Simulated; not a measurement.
# How the atoms sit in ZrO₂

ZrO₂ in the tetragonal space group P4₂/nmc, with a = 3.557 Å and c = 5.111 Å. This is the relaxed structure, by LDA.

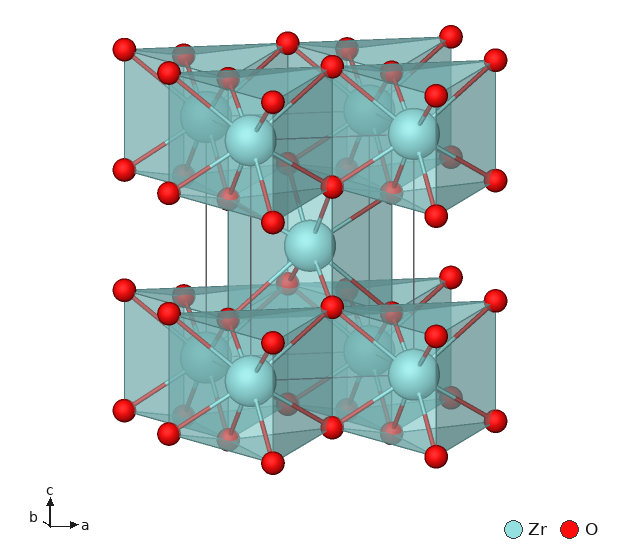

The Zr atoms sit inside the shaded polyhedra. Thin lines mark the conventional cell. Atoms beyond the cell are drawn where they complete the neighbours of those inside.

Each Zr has eight O neighbours, four at 2.07 Å and four at 2.32 Å, at the corners of a distorted cube. The ZrO₈ cubes share edges with one another. Each O is bound to four Zr. The bonds link all atoms into one three-dimensional net.

The conventional cell holds 2 formula units in 64.7 Å³, which makes a density of 6.33 g/cm³. Pure ZrO₂ takes this form only at high temperature.

Cost of the run (cell relaxation, LDA, ZrO2, 6 atoms, k-mesh 8×8×6, cutoff 420 eV): 18 s of wall time on 4 threads of Arm Neoverse V1, shared host.
